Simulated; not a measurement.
# MgO (Periclase, Fm-3m): ε∞ along the axis against strain, fitted and tested on a withheld row

The database entry behind the starting cell differs from later determinations by our own check (about 0.1 % long), so it need not match the best structure at ambient conditions.

System: MgO (Periclase, Fm-3m), 1 O and 1 Mg in the cell. From the study “MgO (Periclase, Fm-3m): modes against biaxial strain in the (111) plane”.

Method: DFT LDA, scalar-relativistic, plane waves, PAW; PAW set soft_1. Settings shared by all rows: cutoff 420 eV. The PAW files were made for PBE; the program adapts parts of them to the functional of the run, but their partial waves stay those of PBE, an approximation that was not tested in this session. Only the zone centre was solved, so an instability at another wavevector cannot show here.

Stress is positive in compression; energies are extrapolated to zero smearing, and E0 is that at rest; the axis is the normal of the plane; the edges not held and the atoms are relaxed in each cell.

Computed values, one withheld:

```
strain (%)  ε∞ along the axis
        -4             3.1904
        -3             3.1850
        -2                  ?
        -1             3.1811
         0             3.1830
         1             3.1876
         2             3.1948
         3             3.2050
         4             3.2183
```

Q: Fit the rows given and predict the ε∞ along the axis at strain = -2 %.

**Law.** No simple law fixes how ε∞ follows the strain; it is smooth while the state stays the same, so a cubic is fitted. In symbols, ε∞ = c0 + c1 x + c2 x² + c3 x³, x in %.

**Fit.** Least squares on 8 rows gives c0 = 3.183, c1 = 0.0031643, c2 = 0.0013339 and c3 = 1.9980e-5.

```csv
strain (%),computed,fit,computed − fit
-4,3.1904,3.19041,-0.00001
-3,3.1850,3.18497,0.00003
-1,3.1811,3.18115,-0.00005
0,3.1830,3.18300,0.00000
1,3.1876,3.18752,0.00008
2,3.1948,3.19482,-0.00002
3,3.2050,3.20504,-0.00004
4,3.2183,3.21828,0.00002
```

At zero strain ε∞ changes by 0.0994 % for each percent of strain.

**Prediction.** At strain = -2 % the law predicts 3.18185. The computed value is 3.1817, 0.00015 below the prediction (under 0.1 % of it). The row lies between fitted rows, so this is an interpolation. The miss is 3.7 times the rms residual of the fit, 0.00004.

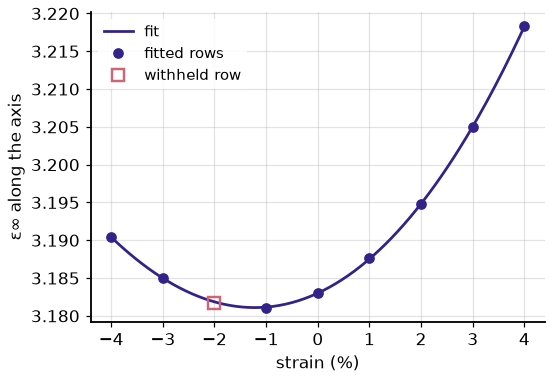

The rows, the fitted law and the withheld row.

Measured cost of this study's runs, whether or not they are used above (LDA, MgO, 2 atoms, cutoff 420 eV), all on 4 threads of Arm Neoverse V2, shared host:

| run | k-mesh | runs | wall time |
| --- | --- | --- | --- |
| cell relaxation | 10×10×10 | 1 | 1.8 s |
| cell relaxation | 12×12×12 | 9 | 0.64 to 3.6 s each |
| DFPT phonons | 12×12×12 | 9 | 3.4 to 8.6 s each |

[Logs are printed without paths, hosts, clocks, repeated set-up lines and the standing remarks that a program may print on its own settings, such as how far it seeks lower states.]

[Hosts, paths, dates, database ids (printed as entryN), source tags and the programs' standing remarks are cut or masked in the printed files.]
